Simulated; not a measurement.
**V_S-H in ZnS (F-43m), charge 0**

Wanted: the geometry of V_S-H at charge 0 in ZnS (F-43m), and the states that it brings. We take a cell of 54 host atoms with 1 S taken out and 1 H put in.

Calculated with an electronic-structure code; plane-wave PAW DFT, r2SCAN; relaxation and single points of a defect supercell.

**1. Starting point**

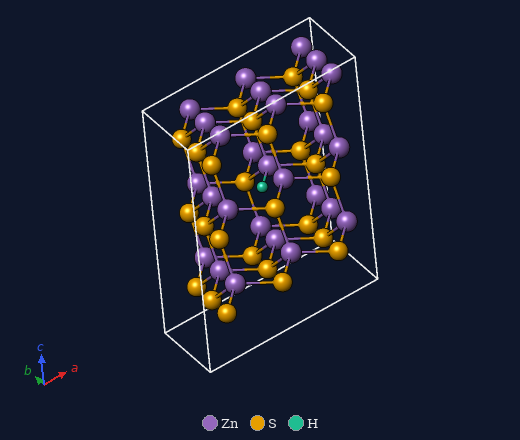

The starting structure, seen slightly off an axis (zinc purple, sulfur orange, hydrogen teal).

The cell holds 54 atoms: 27 Zn, 26 S and 1 H. Its edges and angles: a = 11.435 Å, b = 11.435 Å, c = 11.435 Å, α = 60.0°, β = 60.0°, γ = 60.0°. It derives from ZnS (space group F-43m). Nearest the centre at fractional (0.250, 0.583, 0.583): H54 at 0.63 Å, Zn34 at 2.33 Å, Zn16 at 2.33 Å, Zn32 at 2.33 Å, Zn28 at 2.33 Å, S15 at 3.81 Å, S11 at 3.81 Å, S51 at 3.81 Å.

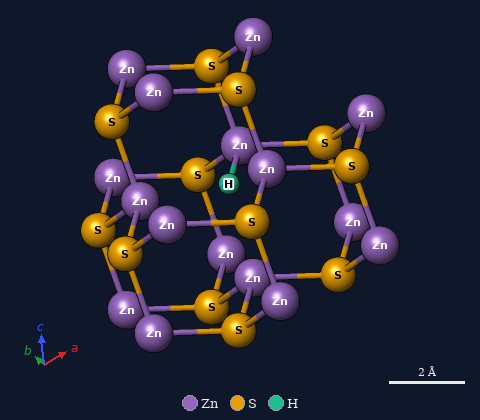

The atoms within 5 Å of the centre.

Structure file:

```xyz
54
Lattice="0.0000 8.0855 8.0855 8.0855 0.0000 8.0855 8.0855 8.0855 0.0000" Properties=species:S:1:pos:R:3 pbc="T T T"
Zn    0.0000    0.0000    0.0000
S     4.0427    4.0427    4.0427
Zn    2.6952    2.6952    0.0000
S     6.7379    6.7379    4.0427
Zn    5.3903    5.3903    0.0000
S     9.4331    9.4331    4.0427
Zn    2.6952    0.0000    2.6952
S     6.7379    4.0427    6.7379
Zn    5.3903    2.6952    2.6952
Zn    8.0855    5.3903    2.6952
S    12.1282    9.4331    6.7379
Zn    5.3903    0.0000    5.3903
S     9.4331    4.0427    9.4331
Zn    8.0855    2.6952    5.3903
S    12.1282    6.7379    9.4331
Zn   10.7806    5.3903    5.3903
S    14.8234    9.4331    9.4331
Zn    0.0000    2.6952    2.6952
S     4.0427    6.7379    6.7379
Zn    2.6952    5.3903    2.6952
S     6.7379    9.4331    6.7379
Zn    5.3903    8.0855    2.6952
S     9.4331   12.1282    6.7379
Zn    2.6952    2.6952    5.3903
S     6.7379    6.7379    9.4331
Zn    5.3903    5.3903    5.3903
S     9.4331    9.4331    9.4331
Zn    8.0855    8.0855    5.3903
S    12.1282   12.1282    9.4331
Zn    5.3903    2.6952    8.0855
S     9.4331    6.7379   12.1282
Zn    8.0855    5.3903    8.0855
S    12.1282    9.4331   12.1282
Zn   10.7806    8.0855    8.0855
S    14.8234   12.1282   12.1282
Zn    0.0000    5.3903    5.3903
S     4.0427    9.4331    9.4331
Zn    2.6952    8.0855    5.3903
S     6.7379   12.1282    9.4331
Zn    5.3903   10.7806    5.3903
S     9.4331   14.8234    9.4331
Zn    2.6952    5.3903    8.0855
S     6.7379    9.4331   12.1282
Zn    5.3903    8.0855    8.0855
S     9.4331   12.1282   12.1282
Zn    8.0855   10.7806    8.0855
S    12.1282   14.8234   12.1282
Zn    5.3903    5.3903   10.7806
S     9.4331    9.4331   14.8234
Zn    8.0855    8.0855   10.7806
S    12.1282   12.1282   14.8234
Zn   10.7806   10.7806   10.7806
S    14.8234   14.8234   14.8234
H     9.7986    7.1034    7.1034
```

Screening for the image-charge correction: ε∞ = 6.09, ε0 = 9.21, computed on the host (DFPT, PBEsol, on the r2SCAN cell), and a cell off the functional's own equilibrium shifts the ionic part.

The cell's shortest repeat is 11.4 Å.

Spin is on, and the cell's moment is fixed at 1 μB.

**2. Relaxation, r2SCAN**

Random displacements of about 0.05 Å break the site symmetry at the start, so that the relaxation can reach a distorted minimum if there is one. Forces are taken at one point at (¼, ¼, ¼). The electron count is odd, so at least one spin is unpaired; this run locks the moment at 1 μB.

q0_M1.relax/input.yaml reads:

```yaml
crystal:
  lattice:
    - [0.0, 2.69516123, 2.69516123]
    - [2.69516123, 0.0, 2.69516123]
    - [2.69516123, 2.69516123, 0.0]
  atoms:
    - { symbol: Zn, position: [0.0, 0.0, 0.0] }
    - { symbol: S, position: [0.75, 0.75, 0.75] }
  supercell: [3, 3, 3]
  defects:
    - { vacancy: 9 }
    - { interstitial: { symbol: H, position: [0.272605, 0.605938, 0.605938] } }
basis:
  ecutwfc: 500
  xc_grid: 2
hamiltonian:
  xc: r2scan
  pseudopotentials: { kind: paw, paw: { folder: soft_1 } }
kpoints:
  mp_grid: { grid: [1, 1, 1], shift: [0.25, 0.25, 0.25] }
magnetization:
  spin_polarized: true
  initial_magnetization: 1
  spin_locking: { lock_magnetization: hard }
scf:
  occupations: { method: fixed }
  max_iter: 100
output:
  forces: true
  charged_corrections:
    epsilon: 6.09
    static_epsilon: 9.21
    defect_position: [0.25, 0.583333, 0.583333]
relax:
  f_tol: 0.02
  max_steps: 80
  random_displacement: { amplitude: 0.05, seed: 9909 }
checkpoint:
  write: "../q0_M1.relax.run"
  compress: false
  write_wavefunctions: true
  write_every: 100000
```

Command:

```sh
> dft run input.yaml --threads 4 --pin off --max-ram 15073MiB --backend cpu --events-out ev --progress --plain --runs-dir out
```

Numbers of over 12 decimals in the logs are rounded to 6 here.

The program printed:

```text
[... repeated set-up lines and file paths are left out, and long positions are rounded to six places ...]
Warning: This run holds its total moment fixed (magnetization.spin_locking.lock_magnetization: hard) and mixes its density by anderson or broyden (scf.mixing.algorithm, typed or taken by auto). [...]
Engine: dft, aarch64-unknown-linux-gnu
Pseudopotentials: kind: paw
Pseudopotential: Zn, paw, valence charge 12, recommended cutoff 500 eV (meta_gga), soft_1/Zn.paw
Pseudopotential: S, paw, valence charge 6, recommended cutoff 500 eV (meta_gga), soft_1/S.paw
Pseudopotential: H, paw, valence charge 1, recommended cutoff 500 eV (meta_gga), soft_1/H.paw
Functional definition: r2SCAN
  parameter k0 = 0.174
  parameter k1 = 0.065
  parameter a1 = 4.9479
  exchange = r2scan_x(k0 = k0, k1 = k1, a1 = a1)
  correlation = r2scan_c
Crystal: 54 atoms, lattice volume = 1057.178 Å³
Basis set: ecut = 500 eV, 26813 PW (Γ), exchange–correlation on 180×180×180 points (8 copies of the dense FFT grid, shifted against one another)
Bands: 295, of which v1, the nominal top of the filled ones, is band 241 counted from 1 (240 counted from 0)
Symmetry: 1 space group operations
k-points: 1
Non-local potential: Zn, projectors of the file, l = 0: 2, l = 1: 2, l = 2: 3, l = 3: 1
Non-local potential: S, projectors of the file, l = 0: 2, l = 1: 2, l = 2: 1
Non-local potential: H, projectors of the file, l = 0: 2, l = 1: 1
PAW form: soft (Blöchl's): semilocal exchange-correlation on the pseudo side does not see the compensation charge
PAW frozen core: Zn, regenerated for the run's functional (the file was generated under x = pbe(κ = 0.804, μ = 0.219515), c = pbe(β = 0.066725))
PAW frozen core: S, regenerated for the run's functional (the file was generated under x = pbe(κ = 0.804, μ = 0.219515), c = pbe(β = 0.066725))
PAW one-centre angular grid: Zn, 590 points (default); XC on 160 Gauss nodes
PAW one-centre angular grid: S, 302 points (default); XC on 160 Gauss nodes
PAW one-centre angular grid: H, 302 points (default); XC on 160 Gauss nodes
Initial density: superposition of atomic densities (chi_scale 0.1, normalization cell, long waves kept (reshape's long-wave potential 0.16 eV rms))
Starting moments: Σ|m| = 1 μB on 54 of 54 sites
Initial wavefunctions: pseudopotential atomic-orbital guess
Functional: x = r2scan, c = r2scan; τ floored in thin density (d = 2e-4 eV/Å³)
SCF iter   1: F=—  HF=-113407.462628 eV  |F-HF|=—  |Δ(HF+E_count)|=         —  Δρ=2.76e-2 (↑2.57e-2 ↓2.76e-2)  dr2=1.75e1  dr2_τ=1.01e-1  dr2_m=3.66e-2  M=1.000 μB ∫|m|=1.024 μB  β_m=1.20  ethr=3.10e-3  ⟨swp⟩=5.0  Hψ=2152  notcnv=0  defer=102
preconditioner: auto → Resta (q_TF=auto, 2.393 Å⁻¹)  ε∞=5.4  [insulator: Δε(μ)=1.255 eV  Ē_g=11.875 eV  n_scr=258 (ndim 8)  ℏωp=25.0 eV  f_vac=0.001  ε∞_Penn≈5.4]
spin=Collinear: Resta preconditioning applied to the charge; magnetization (m = ρ↑ − ρ↓) channel mixes plain (no charge-response kernel on spin).
SCF iter   2: F=—  HF=-113406.004723 eV  |F-HF|=—  |Δ(HF+E_count)|=    1.46e0  Δρ=1.57e-2 (↑1.57e-2 ↓1.55e-2)  dr2=7.21e0  dr2_τ=1.27e-2  dr2_m=1.74e-3  M=1.000 μB ∫|m|=1.125 μB  β_m=1.20  ethr=3.10e-3  ⟨swp⟩=3.5  Hψ=1077  notcnv=0  defer=102  κ⁻¹=1.0e0(r=1)
SCF iter   3: F=—  HF=-113405.668694 eV  |F-HF|=—  |Δ(HF+E_count)|=   3.36e-1  Δρ=5.64e-3 (↑5.60e-3 ↓5.64e-3)  dr2=1.30e0  dr2_τ=3.07e-3  dr2_m=3.76e-3  M=1.000 μB ∫|m|=1.152 μB  β_m=1.20  ethr=1.50e-3  ⟨swp⟩=3.5  Hψ=959  notcnv=0  defer=104  κ⁻¹=4.1e-2(r=2)
SCF iter   4: F=—  HF=-113405.638360 eV  |F-HF|=—  |Δ(HF+E_count)|=   3.03e-2  Δρ=2.30e-3 (↑2.11e-3 ↓2.30e-3)  dr2=1.41e-1  dr2_τ=9.21e-4  dr2_m=4.92e-3  M=1.000 μB ∫|m|=1.133 μB  β_m=1.20  ethr=2.70e-4  ⟨swp⟩=3.5  Hψ=1041  notcnv=0  defer=105  κ⁻¹=1.1e-2(r=3)
SCF iter   5: F=—  HF=-113405.685014 eV  |F-HF|=—  |Δ(HF+E_count)|=   4.67e-2  Δρ=1.55e-3 (↑1.55e-3 ↓1.51e-3)  dr2=6.64e-2  dr2_τ=3.72e-4  dr2_m=2.33e-4  M=1.000 μB ∫|m|=1.128 μB  β_m=1.20  ethr=2.92e-5  ⟨swp⟩=2.0  Hψ=512  notcnv=0  defer=105  κ⁻¹=2.1e-3(r=4)
SCF iter   6: F=—  HF=-113405.696623 eV  |F-HF|=—  |Δ(HF+E_count)|=   1.16e-2  Δρ=4.50e-4 (↑3.86e-4 ↓4.50e-4)  dr2=6.35e-3  dr2_τ=3.83e-5  dr2_m=1.44e-4  M=1.000 μB ∫|m|=1.127 μB  β_m=1.20  ethr=1.38e-5  ⟨swp⟩=3.0  Hψ=655  notcnv=0  defer=105  κ⁻¹=6.4e-4(r=5)
SCF iter   7: F=—  HF=-113405.696949 eV  |F-HF|=—  |Δ(HF+E_count)|=   3.26e-4  Δρ=2.66e-4 (↑2.66e-4 ↓2.66e-4)  dr2=2.22e-3  dr2_τ=1.46e-5  dr2_m=1.14e-6  M=1.000 μB ∫|m|=1.126 μB  β_m=1.20  ethr=1.32e-6  ⟨swp⟩=3.0  Hψ=1064  notcnv=0  defer=105  κ⁻¹=3.6e-5(r=6)
SCF iter   8: F=—  HF=-113405.699108 eV  |F-HF|=—  |Δ(HF+E_count)|=   2.16e-3  Δρ=1.18e-4 (↑1.18e-4 ↓1.07e-4)  dr2=3.72e-4  dr2_τ=1.75e-6  dr2_m=3.45e-6  M=1.000 μB ∫|m|=1.127 μB  β_m=1.20  ethr=4.61e-7  ⟨swp⟩=2.0  Hψ=923  notcnv=0  defer=105  κ⁻¹=1.2e-5(r=7)
SCF iter   9: F=—  HF=-113405.699440 eV  |F-HF|=—  |Δ(HF+E_count)|=   3.32e-4  Δρ=1.05e-4 (↑1.02e-4 ↓1.05e-4)  dr2=2.97e-4  dr2_τ=1.07e-6  dr2_m=4.16e-7  M=1.000 μB ∫|m|=1.127 μB  β_m=1.20  ethr=7.73e-8  ⟨swp⟩=2.0  Hψ=915  notcnv=0  defer=105  κ⁻¹=1.9e-6(r=8)
SCF iter  10: F=—  HF=-113405.699300 eV  |F-HF|=—  |Δ(HF+E_count)|=   1.41e-4  Δρ=4.84e-5 (↑4.84e-5 ↓4.54e-5)  dr2=7.37e-5  dr2_τ=2.74e-7  dr2_m=2.16e-7  M=1.000 μB ∫|m|=1.127 μB  β_m=1.20  ethr=6.17e-8  ⟨swp⟩=2.0  Hψ=492  notcnv=0  defer=105  κ⁻¹=1.7e-6(r=8)
SCF iter  11: F=-113405.699233 eV  HF=-113405.699220 eV  |F-HF|=1.29e-5  |Δ(HF+E_count)|=   8.01e-5  Δρ=1.62e-5 (↑1.62e-5 ↓1.53e-5)  dr2=4.46e-6  dr2_τ=2.74e-8  dr2_m=4.01e-8  M=1.000 μB ∫|m|=1.127 μB  ethr=2.08e-9  ⟨swp⟩=3.0  Hψ=2477  notcnv=0
SCF 1 converged in 11 iterations: F = -113405.699233 eV  dr2 = 4.46e-6
  greatest PAW one-centre occupation: 0.985 electrons in one spin orbital (limit 2), on the Zn atom at site 27 (counted from 0), in its partial waves of l = 2
relax step   1: F+E_penalty+E_count = -113405.69923252 eV  Δ(F+E_penalty+E_count) = +0.000e0 eV  max|allowed force component| = 7.596e-1 eV/Å  Δτ_max = 0.0000 Å  (11 SCF iters, dr2 threshold 1.00e-5 eV, accepted)
[... the SCF cycles and remarks between the steps are left out from here to the last step ...]
relax step   2: F+E_penalty+E_count = -113406.23125292 eV  Δ(F+E_penalty+E_count) = -5.320e-1 eV  max|allowed force component| = 3.625e-1 eV/Å  Δτ_max = 0.1109 Å  (8 SCF iters, dr2 threshold 3.61e-5 eV, accepted)
relax step   3: F+E_penalty+E_count = -113406.39065138 eV  Δ(F+E_penalty+E_count) = -1.594e-1 eV  max|allowed force component| = 1.179e-1 eV/Å  Δτ_max = 0.1726 Å  (10 SCF iters, dr2 threshold 8.21e-6 eV, accepted)
[...]
SCF iter   2: F=—  HF=-113406.576254 eV  |F-HF|=—  |Δ(HF+E_count)|=   1.74e-2  Δρ=2.83e-4 (↑2.83e-4 ↓2.78e-4)  dr2=1.48e-3  dr2_τ=6.59e-6  dr2_m=6.87e-6  M=1.000 μB ∫|m|=1.132 μB  β_m=1.20  ethr=9.06e-7  ⟨swp⟩=3.5  Hψ=1135  notcnv=0  defer=105  κ⁻¹=1.0e0(r=1)
SCF iter   3: F=—  HF=-113406.576334 eV  |F-HF|=—  |Δ(HF+E_count)|=   8.02e-5  Δρ=1.93e-4 (↑1.89e-4 ↓1.93e-4)  dr2=6.93e-4  dr2_τ=2.56e-6  dr2_m=1.50e-6  M=1.000 μB ∫|m|=1.132 μB  β_m=1.20  ethr=3.08e-7  ⟨swp⟩=2.0  Hψ=785  notcnv=0  defer=105  κ⁻¹=3.1e-2(r=2)
SCF iter   4: F=—  HF=-113406.576435 eV  |F-HF|=—  |Δ(HF+E_count)|=   1.01e-4  Δρ=4.22e-5 (↑4.22e-5 ↓3.92e-5)  dr2=6.11e-5  dr2_τ=1.52e-7  dr2_m=1.72e-6  M=1.000 μB ∫|m|=1.132 μB  β_m=1.20  ethr=1.44e-7  ⟨swp⟩=2.0  Hψ=920  notcnv=0  defer=104  κ⁻¹=4.2e-3(r=3)
SCF iter   5: F=—  HF=-113406.577090 eV  |F-HF|=—  |Δ(HF+E_count)|=   6.55e-4  Δρ=2.16e-5 (↑2.03e-5 ↓2.16e-5)  dr2=2.91e-5  dr2_τ=3.95e-8  dr2_m=1.12e-7  M=1.000 μB ∫|m|=1.132 μB  β_m=1.20  ethr=1.27e-8  ⟨swp⟩=2.0  Hψ=885  notcnv=0  defer=102  κ⁻¹=1.1e-3(r=4)
SCF iter   6: F=—  HF=-113406.577093 eV  |F-HF|=—  |Δ(HF+E_count)|=   2.77e-6  Δρ=7.94e-6 (↑7.81e-6 ↓7.94e-6)  dr2=3.99e-6  dr2_τ=8.59e-9  dr2_m=5.66e-8  M=1.000 μB ∫|m|=1.132 μB  β_m=1.20  ethr=6.05e-9  ⟨swp⟩=2.0  Hψ=919  notcnv=0  defer=102  κ⁻¹=2.0e-4(r=5)
SCF iter   7: F=—  HF=-113406.577093 eV  |F-HF|=—  |Δ(HF+E_count)|=   2.65e-7  Δρ=3.97e-6 (↑3.84e-6 ↓3.97e-6)  dr2=8.12e-7  dr2_τ=2.36e-9  dr2_m=9.29e-9  M=1.000 μB ∫|m|=1.132 μB  β_m=1.20  ethr=8.29e-10  ⟨swp⟩=2.0  Hψ=919  notcnv=0  defer=102  κ⁻¹=6.8e-5(r=6)
SCF iter   8: F=—  HF=-113406.577093 eV  |F-HF|=—  |Δ(HF+E_count)|=   3.52e-7  Δρ=2.08e-6 (↑2.08e-6 ↓2.01e-6)  dr2=1.93e-7  dr2_τ=6.81e-10  dr2_m=1.32e-9  M=1.000 μB ∫|m|=1.132 μB  β_m=1.20  ethr=1.69e-10  ⟨swp⟩=2.5  Hψ=920  notcnv=0  defer=102  κ⁻¹=1.2e-5(r=7)
SCF iter   9: F=—  HF=-113406.577093 eV  |F-HF|=—  |Δ(HF+E_count)|=   1.43e-7  Δρ=1.14e-6 (↑1.14e-6 ↓1.14e-6)  dr2=5.87e-8  dr2_τ=1.82e-10  dr2_m=5.60e-10  M=1.000 μB ∫|m|=1.132 μB  β_m=1.20  ethr=2.08e-11  ⟨swp⟩=4.0  Hψ=1989  notcnv=0  κ⁻¹=2.4e-6(r=8)
SCF iter  10: F=-113406.577093 eV  HF=-113406.577093 eV  |F-HF|=6.40e-10  |Δ(HF+E_count)|=   3.46e-8  Δρ=5.49e-7 (↑5.48e-7 ↓5.49e-7)  dr2=1.51e-8  dr2_τ=3.97e-11  dr2_m=1.09e-10  M=1.000 μB ∫|m|=1.132 μB  ethr=1.22e-11  ⟨swp⟩=3.5  Hψ=1517  notcnv=0
SCF 12 converged in 10 iterations: F = -113406.577093 eV  dr2 = 1.51e-8
relax step  12: F+E_penalty+E_count = -113406.57709332 eV  Δ(F+E_penalty+E_count) = -1.736e-3 eV  max|allowed force component| = 1.497e-2 eV/Å  Δτ_max = 0.0228 Å  (10 SCF iters, accepted)
NSCF: frozen V_eff on 1 k-points
the band table was solved once a step of the walk had ended and its energy, with any forces and stress, was formed, with the checks that follow a solve (2633 applications of the Hamiltonian). They found nothing against the state; [...]
iter 1 solved again at ethr=3.15e-12 eV; its pass at ethr=3.10e-3 eV (dr2=1.51e-8 eV) is discarded
SCF iter   1: F=—  HF=-113406.577093 eV  |F-HF|=—  |Δ(HF+E_count)|=         —  Δρ=5.49e-7 (↑5.48e-7 ↓5.49e-7)  dr2=1.51e-8  dr2_τ=4.01e-11  dr2_m=1.09e-10  M=1.000 μB ∫|m|=1.132 μB  β_m=1.20  ethr=3.15e-12  ⟨swp⟩=2.5  Hψ=2104  notcnv=0
SCF iter   2: F=-113406.577093 eV  HF=-113406.577093 eV  |F-HF|=1.75e-9  |Δ(HF+E_count)|=  3.64e-10  Δρ=4.16e-7 (↑4.15e-7 ↓4.16e-7)  dr2=9.54e-9  dr2_τ=2.04e-11  dr2_m=6.35e-12  M=1.000 μB ∫|m|=1.132 μB  ethr=3.15e-12  ⟨swp⟩=2.5  Hψ=1080  notcnv=0
SCF 13 converged in 2 iterations: F = -113406.577093 eV  dr2 = 9.54e-9
NSCF: frozen V_eff on 1 k-points
the band table was solved once a step of the walk had ended and its energy, with any forces and stress, was formed, with the checks that follow a solve (1818 applications of the Hamiltonian). They found nothing against the state; [...]
SCF converged after 2 iterations
Stability not checked: this state was not tested for a lower state beside it, because the mixer in use, unlike msr1, does not test its closes by its own steps (another_mixer; see scf.mixing.algorithm and scf.lower_state_search)
Magnetization: 1.0000 μB (241.0000 up, 240.0000 down)
Absolute magnetization: 1.1482 μB (∫|ρ↑−ρ↓|, with the PAW one-centre terms)
Spin contamination: 0.0049 ħ² per cell (⟨S²⟩ above its minimum at these occupations)
Per-site moments (μB) at R_I (Å): [(-3.1746528295814358e-6, 0.959814), (0.0012423, 0.961992), (-0.000358214, 0.960904), [... 51 left out ...]
Free energy (F): -113406.577093 eV
Harris-Foulkes:  -113406.577093 eV  (|F-HF|=1.75e-9)
Internal energy: -113406.577093 eV  (E = F + TS)
E sigma→0 (E₀):  -113406.577093 eV
Fermi energy:    6.984488 (↑ 6.984488, ↓ 5.324832) eV
--- Per-component energies (eV) ---
  E_band       = -108.824462
  E_kinetic    = 6707.003105
  E_local      = -61416.953360  (includes V_loc(G=0)·N_el)
  E_nonlocal   = 23210.133798
  E_hartree    = 23484.273090
  E_xc         = -4077.506657
  E_vxc        = -3710.456668  (∫ρ·V_xc dr)
  E_paw        = -67786.122471  (= ΣΔE_a)
  E_vpaw       = -12047.173538  (= ΣTr[D̂ρ^β])
  E_aug_tail   = 0.001829  (compensation charges beyond the density's cutoff)
  E_vtau       = 180.074468  (kinetic-family band-sum trace: ∫τ·v_τ [+ j·A + Jᵃ·Aᵃ] dr)
  E_ewald      = -33519.621838
  E_core_change = -7.784590  (= ΣΔE_core)
  E_smearing   = -0.000000  (= −TS)
  E_closure    = -0.000000  (closes the sum)
  Σ components = -113406.577093   (vs F -113406.577093, Δ=0.00e0)
--- Forces (eV/Å), atoms counted from 1 ---
  atom   1  Zn     0.00038832     0.00138573    -0.00166071
  atom   2  S      0.00992666     0.00393819    -0.00710252
  [... 8 atoms left out ...]
  atom  11  S      0.01053648     0.00712912    -0.01046487
  [... 3 atoms left out ...]
  atom  15  S      0.01090542    -0.01494525     0.01221793
  atom  16  Zn    -0.00148043    -0.00245246    -0.00073138
  [... 10 atoms left out ...]
  atom  27  S     -0.00621901     0.00020581     0.00284024
  atom  28  Zn    -0.00392949    -0.00396929    -0.00658539
  [... 3 atoms left out ...]
  atom  32  Zn     0.00698530    -0.00974095    -0.00710552
  [... 1 atom left out ...]
  atom  34  Zn    -0.00715595     0.00348957     0.00134797
  [... 12 atoms left out ...]
  atom  47  S     -0.00241120     0.01002392    -0.00009337
  [... 3 atoms left out ...]
  atom  51  S     -0.00593395     0.00257574    -0.00658974
  [... 2 atoms left out ...]
  atom  54  H      0.00406032    -0.00684909     0.00452888
  max |Σ_I F_I| component: 8.35e-4 eV/Å
--- Band table (eV) ---
  k-point 0 ↑: bands = ["-8.1900", "-7.8155", "-7.6388", "-7.6157", [... 287 left out ...] "12.7013", "12.7704", "12.7774", "12.7977"]
  k-point 0 ↓: bands = ["-8.1793", "-7.8032", "-7.6225", "-7.6042", [... 287 left out ...] "12.7345", "12.7877", "12.7936", "12.8296"]
--- Relaxed structure (12 steps of the walk, 12 accepted, 0 SCFs on fresh bases) ---
  F+E_penalty+E_count = -113406.57709332 eV   max|allowed force component| = 1.497e-2 eV/Å
  atoms:
    - { symbol: Zn, position: [-0.001919, 0.001695, -0.001360] }
    - { symbol: S, position: [0.249187, 0.246697, 0.257404] }
    [... 8 atoms left out ...]
    - { symbol: S, position: [0.248140, 0.580819, 0.922838] }
    [... 3 atoms left out ...]
    - { symbol: S, position: [0.254528, 0.900793, 0.588819] }
    - { symbol: Zn, position: [0.009052, 0.672433, 0.642070] }
    [... 10 atoms left out ...]
    - { symbol: S, position: [0.588712, 0.580784, 0.582538] }
    - { symbol: Zn, position: [0.337351, 0.351221, 0.671383] }
    [... 3 atoms left out ...]
    - { symbol: Zn, position: [0.308422, 0.672426, 0.342641] }
    [... 1 atom left out ...]
    - { symbol: Zn, position: [0.341067, 0.642185, 0.675367] }
    [... 12 atoms left out ...]
    - { symbol: S, position: [0.921019, 0.589325, 0.900916] }
    [... 3 atoms left out ...]
    - { symbol: S, position: [0.915948, 0.921409, 0.579259] }
    [... 2 atoms left out ...]
    - { symbol: H, position: [0.312816, 0.525604, 0.646727] }
```

Wall time 11 min (4 threads of Arm Neoverse V2, shared host); peak memory 4.9 GiB.

(Continued in part 2 of 2.)

[Logs are printed without paths, hosts, clocks, repeated set-up lines and the standing remarks that a program may print on its own settings, such as how far it seeks lower states.]

[Hosts, paths, dates, database ids (printed as entryN), source tags and the programs' standing remarks are cut or masked in the printed files.]

[A defect's name tells the site on which it was built; relaxed atoms can leave that site.]

[For some hosts the program warned that the k-mesh of the response run may be too coarse for force constants and the static dielectric constant; such warnings are not shown here.]
